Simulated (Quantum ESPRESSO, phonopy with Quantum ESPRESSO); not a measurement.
# AlAs (F-43m): thermal conductivity from displaced supercells, part 5 of 5

How well does the lattice of AlAs conduct heat, and how do the transport settings change the answer?

Measurements to reproduce:
- thermal conductivity 98 W/m/K near room temperature (given in “Combining the AFLOW GIBBS and Elastic Libraries to efficiently and robustly screen thermo-mechanical properties of solids”, 2017, arXiv:1611.05714)

Quantum ESPRESSO 7.5; DFT LDA, scalar-relativistic, plane waves, GBRV ultrasoft pseudopotentials.

So far, mean eps_inf: step 5 (zone-centre response) 10.1.

### 6. Forces on a displaced cell

System of this step: AlAs. The cell holds 54 atoms: 27 Al and 27 As. Its edges and angles: a = 11.956 Å, b = 11.956 Å, c = 11.956 Å, α = 60.0°, β = 60.0°, γ = 60.0°. It derives from AlAs, repeated 3×3×3.

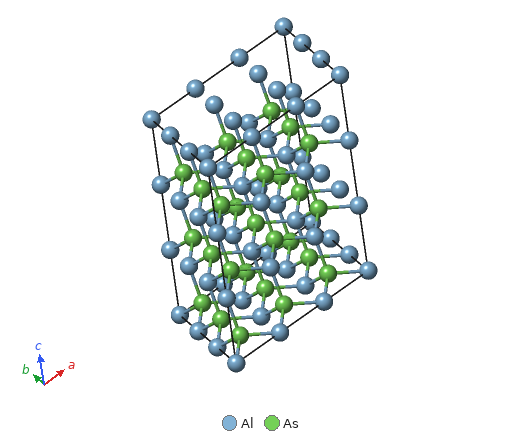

The cell of this step (aluminium light blue, arsenic green). Bonds to atoms that aren't drawn are left out. Some periodic images of atoms are drawn too.

File disp-00001.in:

```
&control
   calculation = 'scf'
   prefix = 'x'
   outdir = './tmp'
   pseudo_dir = './pseudo'
   tprnfor = .true.
   disk_io = 'none'
/
&system
   ibrav = 0
   nat = 54
   ntyp = 2
   ecutwfc = 40.0
   ecutrho = 240.0
   occupations = 'fixed'
   nbnd = 110
/
&electrons
   conv_thr = 1.0d-11
   mixing_beta = 0.7
   electron_maxstep = 100
/
ATOMIC_SPECIES
 Al     26.9815  Al.upf
 As     74.9216  As.upf
CELL_PARAMETERS angstrom
     0.000000000    8.454000000    8.454000000
     8.454000000    0.000000000    8.454000000
     8.454000000    8.454000000    0.000000000
ATOMIC_POSITIONS crystal
 Al     0.001672834   0.000000000   0.000000000
 Al     0.333333333   0.000000000   0.000000000
 Al     0.666666667   0.000000000   0.000000000
 Al     0.000000000   0.333333333   0.000000000
 Al     0.333333333   0.333333333   0.000000000
 Al     0.666666667   0.333333333   0.000000000
 Al     0.000000000   0.666666667   0.000000000
 Al     0.333333333   0.666666667   0.000000000
 Al     0.666666667   0.666666667   0.000000000
 Al     0.000000000   0.000000000   0.333333333
 Al     0.333333333   0.000000000   0.333333333
 Al     0.666666667   0.000000000   0.333333333
 Al     0.000000000   0.333333333   0.333333333
 Al     0.333333333   0.333333333   0.333333333
 Al     0.666666667   0.333333333   0.333333333
 Al     0.000000000   0.666666667   0.333333333
 Al     0.333333333   0.666666667   0.333333333
 Al     0.666666667   0.666666667   0.333333333
 Al     0.000000000   0.000000000   0.666666667
 Al     0.333333333   0.000000000   0.666666667
 Al     0.666666667   0.000000000   0.666666667
 Al     0.000000000   0.333333333   0.666666667
 Al     0.333333333   0.333333333   0.666666667
 Al     0.666666667   0.333333333   0.666666667
 Al     0.000000000   0.666666667   0.666666667
 Al     0.333333333   0.666666667   0.666666667
 Al     0.666666667   0.666666667   0.666666667
 As     0.083333333   0.083333333   0.083333333
 As     0.416666667   0.083333333   0.083333333
 As     0.750000000   0.083333333   0.083333333
 As     0.083333333   0.416666667   0.083333333
 As     0.416666667   0.416666667   0.083333333
 As     0.750000000   0.416666667   0.083333333
 As     0.083333333   0.750000000   0.083333333
 As     0.416666667   0.750000000   0.083333333
 As     0.750000000   0.750000000   0.083333333
 As     0.083333333   0.083333333   0.416666667
 As     0.416666667   0.083333333   0.416666667
 As     0.750000000   0.083333333   0.416666667
 As     0.083333333   0.416666667   0.416666667
 As     0.416666667   0.416666667   0.416666667
 As     0.750000000   0.416666667   0.416666667
 As     0.083333333   0.750000000   0.416666667
 As     0.416666667   0.750000000   0.416666667
 As     0.750000000   0.750000000   0.416666667
 As     0.083333333   0.083333333   0.750000000
 As     0.416666667   0.083333333   0.750000000
 As     0.750000000   0.083333333   0.750000000
 As     0.083333333   0.416666667   0.750000000
 As     0.416666667   0.416666667   0.750000000
 As     0.750000000   0.416666667   0.750000000
 As     0.083333333   0.750000000   0.750000000
 As     0.416666667   0.750000000   0.750000000
 As     0.750000000   0.750000000   0.750000000
K_POINTS automatic
 2 2 2 0 0 0
```

Command:

```bash
OMP_NUM_THREADS=1 mpirun -n 4 pw.x -nk 4 -in disp-00001.in > disp-00001.out
```

Log:

```text
[banner, memory and clock lines left out]
Program PWSCF v.7.5

     Message from routine setup:
     using ibrav=0 with symmetry is DISCOURAGED, use correct ibrav instead

     G-vector sticks info

     bravais-lattice index     =            0
     lattice parameter (alat)  =      22.5931  a.u.
     unit-cell volume          =    8154.8002 (a.u.)^3
     number of atoms/cell      =           54
     number of atomic types    =            2
     number of electrons       =       216.00
     number of Kohn-Sham states=          110
     kinetic-energy cutoff     =      40.0000  Ry
     charge density cutoff     =     240.0000  Ry
     scf convergence threshold =      1.0E-11
     mixing beta               =       0.7000
     number of iterations used =            8  plain     mixing
     Exchange-correlation= SLA  PZ   NOGX NOGC
                           (   1   1   0   0   0   0   0)

     celldm(1)=  22.593115  celldm(2)=   0.000000  celldm(3)=   0.000000
     celldm(4)=   0.000000  celldm(5)=   0.000000  celldm(6)=   0.000000

     crystal axes: (cart. coord. in units of alat)
               a(1) = (   0.000000   0.707107   0.707107 )
               a(2) = (   0.707107   0.000000   0.707107 )
               a(3) = (   0.707107   0.707107   0.000000 )

     reciprocal axes: (cart. coord. in units 2 pi/alat)
               b(1) = ( -0.707107  0.707107  0.707107 )
               b(2) = (  0.707107 -0.707107  0.707107 )
               b(3) = (  0.707107  0.707107 -0.707107 )

     PseudoPot. # 1 for Al read from file:
     ./pseudo/Al.upf
     Pseudo is Ultrasoft + core correction, Zval =  3.0
     Using radial grid of  893 points,  3 beta functions with:
                l(1) =   0
                l(2) =   1
                l(3) =   2
     Q(r) pseudized with  8 coefficients,  rinner =    0.900   0.900   0.900
                                                       0.900   0.900

     PseudoPot. # 2 for As read from file:
     ./pseudo/As.upf
     Pseudo is Ultrasoft + core correction, Zval =  5.0
     Using radial grid of  875 points,  6 beta functions with:
                l(1) =   0
                l(2) =   0
                l(3) =   1
                l(4) =   1
                l(5) =   2
                l(6) =   2
     Q(r) pseudized with  8 coefficients,  rinner =    1.300   1.300   1.300
                                                       1.300   1.300

     atomic species   valence    mass     pseudopotential
     Al                3.00    26.98150     Al( 1.00)
     As                5.00    74.92160     As( 1.00)

      2 Sym. Ops. (no inversion) found

   Cartesian axes

     site n.     atom                  positions (alat units)
         1        Al     tau(   1) = (   0.0000000   0.0011829   0.0011829  )
         2        Al     tau(   2) = (   0.0000000   0.2357023   0.2357023  )
         3        Al     tau(   3) = (   0.0000000   0.4714045   0.4714045  )
         4        Al     tau(   4) = (   0.2357023   0.0000000   0.2357023  )
         5        Al     tau(   5) = (   0.2357023   0.2357023   0.4714045  )
         6        Al     tau(   6) = (   0.2357023   0.4714045   0.7071068  )
         7        Al     tau(   7) = (   0.4714045   0.0000000   0.4714045  )
         8        Al     tau(   8) = (   0.4714045   0.2357023   0.7071068  )
         9        Al     tau(   9) = (   0.4714045   0.4714045   0.9428090  )
        10        Al     tau(  10) = (   0.2357023   0.2357023   0.0000000  )
[...]
23        Al     tau(  23) = (   0.7071068   0.7071068   0.4714045  )
        24        Al     tau(  24) = (   0.7071068   0.9428090   0.7071068  )
        25        Al     tau(  25) = (   0.9428090   0.4714045   0.4714045  )
        26        Al     tau(  26) = (   0.9428090   0.7071068   0.7071068  )
        27        Al     tau(  27) = (   0.9428090   0.9428090   0.9428090  )
        28        As     tau(  28) = (   0.1178511   0.1178511   0.1178511  )
        29        As     tau(  29) = (   0.1178511   0.3535534   0.3535534  )
        30        As     tau(  30) = (   0.1178511   0.5892557   0.5892557  )
        31        As     tau(  31) = (   0.3535534   0.1178511   0.3535534  )
        32        As     tau(  32) = (   0.3535534   0.3535534   0.5892557  )
        33        As     tau(  33) = (   0.3535534   0.5892557   0.8249579  )
        34        As     tau(  34) = (   0.5892557   0.1178511   0.5892557  )
        35        As     tau(  35) = (   0.5892557   0.3535534   0.8249579  )
        36        As     tau(  36) = (   0.5892557   0.5892557   1.0606602  )
        37        As     tau(  37) = (   0.3535534   0.3535534   0.1178511  )
[...]
50        As     tau(  50) = (   0.8249579   0.8249579   0.5892557  )
        51        As     tau(  51) = (   0.8249579   1.0606602   0.8249579  )
        52        As     tau(  52) = (   1.0606602   0.5892557   0.5892557  )
        53        As     tau(  53) = (   1.0606602   0.8249579   0.8249579  )
        54        As     tau(  54) = (   1.0606602   1.0606602   1.0606602  )

     number of k points=     6
                       cart. coord. in units 2pi/alat
        k(    1) = (   0.0000000   0.0000000   0.0000000), wk =   0.2500000
[...]
total energy              =   -1255.97049524 Ry
     estimated scf accuracy    <       0.00030071 Ry

     iteration #  7     ecut=    40.00 Ry     beta= 0.70
     Davidson diagonalization with overlap
     ethr =  1.39E-07,  avg # of iterations =  2.0

     total energy              =   -1255.97052851 Ry
     estimated scf accuracy    <       0.00003154 Ry

     iteration #  8     ecut=    40.00 Ry     beta= 0.70
     Davidson diagonalization with overlap
     ethr =  1.46E-08,  avg # of iterations =  5.0

     total energy              =   -1255.97054429 Ry
     estimated scf accuracy    <       0.00000857 Ry

     iteration #  9     ecut=    40.00 Ry     beta= 0.70
     Davidson diagonalization with overlap
     ethr =  3.97E-09,  avg # of iterations =  4.0

     total energy              =   -1255.97054595 Ry
     estimated scf accuracy    <       0.00000826 Ry

     iteration # 10     ecut=    40.00 Ry     beta= 0.70
[...]
total energy              =   -1255.97054173 Ry
     estimated scf accuracy    <       0.00000786 Ry

[...]
total energy              =   -1255.97054301 Ry
[...]
total energy              =   -1255.97054323 Ry
[...]
total energy              =   -1255.97054320 Ry
[...]
iteration # 14     ecut=    40.00 Ry     beta= 0.70
     Davidson diagonalization with overlap
     ethr =  3.01E-11,  avg # of iterations =  2.2

     total energy              =   -1255.97054322 Ry
     estimated scf accuracy    <          1.5E-09 Ry

     iteration # 15     ecut=    40.00 Ry     beta= 0.70
     Davidson diagonalization with overlap
     ethr =  6.96E-13,  avg # of iterations =  6.3

     total energy              =   -1255.97054322 Ry
     estimated scf accuracy    <          5.2E-10 Ry

     iteration # 16     ecut=    40.00 Ry     beta= 0.70
     Davidson diagonalization with overlap
     ethr =  2.41E-13,  avg # of iterations =  5.8

     total energy              =   -1255.97054322 Ry
     estimated scf accuracy    <          1.4E-10 Ry

     iteration # 17     ecut=    40.00 Ry     beta= 0.70
     Davidson diagonalization with overlap
     ethr =  1.00E-13,  avg # of iterations =  2.7

     total energy              =   -1255.97054322 Ry
     estimated scf accuracy    <          5.3E-11 Ry

     iteration # 18     ecut=    40.00 Ry     beta= 0.70
     Davidson diagonalization with overlap
     ethr =  1.00E-13,  avg # of iterations =  1.5

     End of self-consistent calculation

          k = 0.0000 0.0000 0.0000 ( 34717 PWs)   bands (ev):

    -7.2538  -6.2991  -6.2918  -6.2906  -6.2906  -6.2906  -6.2906  -6.2894
    -6.2828  -5.9522  -5.9468  -5.9465  -5.9465  -5.9462  -5.9408  -5.3999
    -5.3892  -5.3883  -5.3880  -5.3875  -5.3873  -5.3873  -5.3870  -5.3865
    -5.3862  -5.3853  -5.3742  -0.3866  -0.3836  -0.3825  -0.3807  -0.3803
    -0.3799  -0.3799  -0.3794  -0.3790  -0.3773  -0.3762  -0.3734   0.1682
     0.1707   0.1734   0.1735   0.1735   0.1735   0.1763   0.1787   0.3922
     0.3943   0.3948   0.3948   0.3953   0.3974   1.1295   1.1314   1.1342
     1.1352   1.1355   1.1359   1.1359   1.1364   1.1367   1.1377   1.1407
     1.1424   2.9165   2.9203   2.9203   2.9220   2.9226   2.9226   2.9226
     2.9227   2.9233   2.9248   2.9249   2.9284   3.1798   3.1831   3.1835
[...]
4.0921   4.7574   4.7594   4.7615   6.6357   6.6864

          k =-0.3536-0.3536 0.3536 ( 34844 PWs)   bands (ev):

[...]
4.4855   4.4887   4.4888   4.4922   6.7354   6.7919

          k =-0.7071 0.0000 0.0000 ( 34932 PWs)   bands (ev):

[...]
4.4094   4.4109   4.4110   4.4123   6.0641   6.9385

          k = 0.3536-0.3536-0.3536 ( 34844 PWs)   bands (ev):

[...]
4.4833   4.4871   4.4907   4.4908   6.7341   6.7911

          k =-0.3536-0.3536-0.3536 ( 34844 PWs)   bands (ev):

[...]
4.4867   4.4867   4.4904   4.4944   6.7367   6.7925

          k =-0.0000-0.7071 0.0000 ( 34932 PWs)   bands (ev):

[...]
1.9889   1.9892   1.9898   1.9902   2.5330   2.5345   2.5831   2.5841
     2.5858   2.5865   2.5872   2.5879   2.5896   2.5906   2.7023   2.7029
     3.0221   3.0236   3.0263   3.0272   3.0595   3.0612   3.0630   3.0633
     3.0637   3.0641   3.0661   3.0685   3.4570   3.4615   3.4642   3.4643
     3.4648   3.4649   3.4675   3.4721   3.9492   3.9513   3.9543   3.9565
     4.4070   4.4100   4.4118   4.4150   6.0641   6.9385

     highest occupied, lowest unoccupied level (ev):     4.7615    6.0641

!    total energy              =   -1255.97054322 Ry
     estimated scf accuracy    <          2.4E-12 Ry

     The total energy is the sum of the following terms:
     one-electron contribution =     111.80398840 Ry
     hartree contribution      =      43.91920866 Ry
     xc contribution           =    -955.52096426 Ry
     ewald contribution        =    -456.17277601 Ry

     convergence has been achieved in  18 iterations

     Forces acting on atoms (cartesian axes, Ry/au):

     atom    1 type  1   force =    -0.00020508   -0.00555292   -0.00555292
     atom    2 type  1   force =    -0.00013850    0.00033463    0.00033463
     atom    3 type  1   force =     0.00014291    0.00032939    0.00032939
     atom    4 type  1   force =     0.00024763   -0.00041995    0.00022657
     atom    5 type  1   force =     0.00000001    0.00009388    0.00009352
     atom    6 type  1   force =    -0.00024761    0.00022361   -0.00042151
     atom    7 type  1   force =     0.00010606   -0.00027918    0.00008470
     atom    8 type  1   force =    -0.00010776    0.00008400   -0.00028096
     atom    9 type  1   force =    -0.00000005    0.00009329    0.00009421
     atom   10 type  1   force =     0.00024763    0.00022657   -0.00041995
[...]
atom   50 type  2   force =    -0.00000015   -0.00001948   -0.00001954
     atom   51 type  2   force =     0.00002810   -0.00002254    0.00004698
     atom   52 type  2   force =    -0.00002613    0.00001044    0.00001044
     atom   53 type  2   force =     0.00002622    0.00001087    0.00001087
     atom   54 type  2   force =    -0.00000003   -0.00001198   -0.00001198

     Total force =     0.009669     Total SCF correction =     0.000003
     Message from routine punch:
     Nothing written, as per user request (disk_io='none')
```

The job ended after 13 min (4 MPI ranks of Arm Neoverse V2, shared host).

Numbers from this step:

| Property | Result |
| --- | --- |
| gap on the k-mesh | 1.303 eV |

At this level the gap is 1.30 eV on the k-mesh of the self-consistent run, which can miss the band edges.

### 7. Harmonic constants from the forces

This step: DFT LDA, scalar-relativistic, plane waves, GBRV ultrasoft pseudopotentials (phonopy with Quantum ESPRESSO 4.10.0 / 7.5).

Run time: 13 min. Hardware: 8 threads.

Numbers from this step:

```yaml
point_group: -43m
highest_frequency: 395.6 cm⁻¹
debye_temperature_from_the_second_moment: 493 K
lowest_frequency_on_the_path: 0 cm⁻¹
zero_point_energy: 0.08816 eV/cell
gamma_frequencies: 0, 0, 0, 360.3, 360.3, 360.3 cm⁻¹ (negative: imaginary)
```

Phonopy, LO-TO term from ph.x's tensors. Phonon branches along the path, in cm⁻¹:

| point | branch 1 | branch 2 | branch 3 | branch 4 | branch 5 | branch 6 |
| --- | --- | --- | --- | --- | --- | --- |
| Γ | 0 | 0 | 0 | 360 | 360 | 394 |
| X | 94 | 94 | 217 | 323 | 323 | 384 |
| U | 95 | 130 | 201 | 327 | 332 | 366 |
| jump to K | 95 | 130 | 201 | 327 | 332 | 366 |
| Γ | 0 | 0 | 0 | 360 | 360 | 394 |
| L | 73 | 73 | 212 | 346 | 346 | 364 |
| W | 116 | 122 | 197 | 325 | 346 | 350 |
| X | 94 | 94 | 217 | 323 | 323 | 384 |

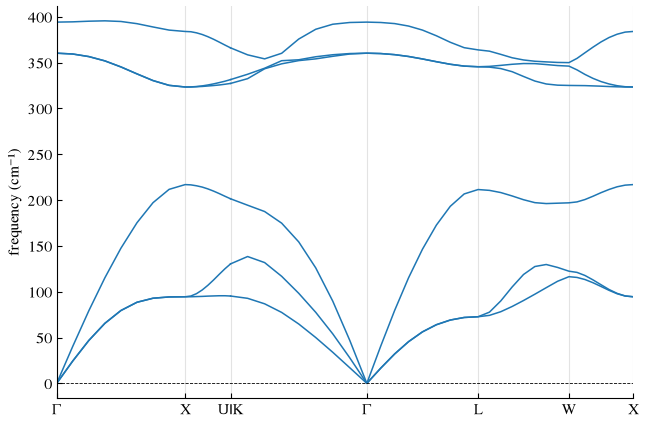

Phonon branches along the path.

The modes has structure finer than the step of the table below, so its rows give means over 20 cm⁻¹, whole bins alone (the curve runs from -10 to 418 cm⁻¹). Peaks (cm⁻¹: height): Al 94.9: 0.0122, 347.6: 0.0682; As 94.9: 0.0343, 197.0: 0.0396, 347.6: 0.0202.

Phonopy on the run's constants, 17x17x17 mesh, Gaussian sigma 3.1 cm⁻¹. The modes by wavenumber; means over each step; values in 1/cm⁻¹/cell:

| wavenumber (cm⁻¹) | Al | As |
| --- | --- | --- |
| 0 | 1.0e-5 | 3.0e-5 |
| 20 | 1.6e-4 | 4.3e-4 |
| 40 | 7.8e-4 | 0.00225 |
| 60 | 0.00249 | 0.00731 |
| 80 | 0.00762 | 0.0224 |
| 100 | 0.00927 | 0.0264 |
| 120 | 0.00519 | 0.0151 |
| 140 | 0.00155 | 0.00525 |
| 160 | 6.8e-4 | 0.00403 |
| 180 | 9.9e-4 | 0.00961 |
| 200 | 9.5e-4 | 0.0258 |
| 220 | 2.8e-5 | 0.00175 |
| 240 | 0 | 0 |
| 260 | 0 | 0 |
| 280 | 0 | 0 |
| 300 | 0 | 0 |
| 320 | 0.0112 | 0.00410 |
| 340 | 0.0497 | 0.0149 |
| 360 | 0.0384 | 0.00786 |
| 380 | 0.0175 | 0.00206 |
| 400 | 0.00336 | 7.7e-4 |

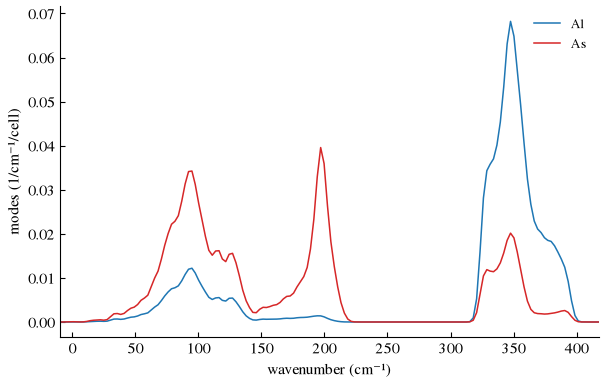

Modes against wavenumber.

Harmonic. Thermo, by row:

| T (K) | F_vib (meV/atom) | S (J/mol-atom/K) | C_V (J/mol-atom/K) |
| --- | --- | --- | --- |
| 0 | 44.08 | 0 | 0 |
| 50 | 43.67 | 2.738 | 5.472 |
| 100 | 40.77 | 8.502 | 11.63 |
| 150 | 34.88 | 14.15 | 16.22 |
| 200 | 26.2 | 19.25 | 19.11 |
| 250 | 15.04 | 23.71 | 20.86 |
| 300 | 1.72 | 27.62 | 21.96 |
| 350 | -13.5 | 31.07 | 22.68 |
| 400 | -30.41 | 34.13 | 23.17 |
| 450 | -48.82 | 36.88 | 23.52 |
| 500 | -68.59 | 39.37 | 23.78 |
| 550 | -89.59 | 41.65 | 23.97 |
| 600 | -111.7 | 43.74 | 24.12 |
| 650 | -134.9 | 45.67 | 24.24 |
| 700 | -159 | 47.48 | 24.34 |
| 750 | -184.1 | 49.16 | 24.41 |
| 800 | -210 | 50.73 | 24.47 |
| 850 | -236.6 | 52.22 | 24.53 |
| 900 | -264.1 | 53.62 | 24.57 |
| 950 | -292.2 | 54.95 | 24.61 |
| 1000 | -321 | 56.22 | 24.64 |

No LO-TO term. The modes at Γ (shares of kinetic energy by element, %):

| mode | frequency (cm⁻¹) | symmetry | Al % | As % |
| --- | --- | --- | --- | --- |
| 1 | 0.0 | T2 | 26 | 74 |
| 2 | 0.0 | T2 | 26 | 74 |
| 3 | 0.0 | T2 | 26 | 74 |
| 4 | 360.3 | T2 | 74 | 26 |
| 5 | 360.3 | T2 | 74 | 26 |
| 6 | 360.3 | T2 | 74 | 26 |

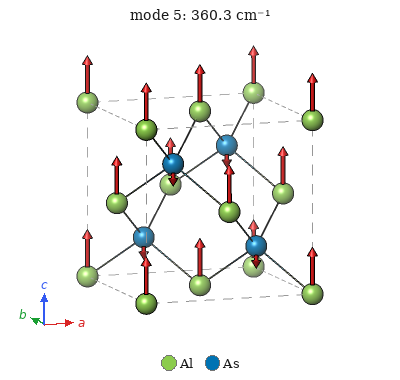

Displacement patterns of mode 5 at Γ; arrows are exaggerated. Bonds to atoms that aren't drawn are left out. Some periodic images of atoms are drawn too.

No mode is imaginary beyond numerical noise along the path.

The time given is that of the 2 pw.x runs on displaced cells behind this step.

### 8. Outcome

```yaml
kappa_at_300_k: not obtained
```

What this shows: The third-order batch did not finish on sound settings.

[Logs are printed without paths, hosts, clocks, repeated set-up lines and the standing remarks that a program may print on its own settings, such as how far it seeks lower states.]

[Hosts, paths, dates, database ids (printed as entryN), source tags and the programs' standing remarks are cut or masked in the printed files.]

[A step with changed settings may run another functional than the one named; its input shows which.]

[Of the runs on displaced cells, only some may be shown.]
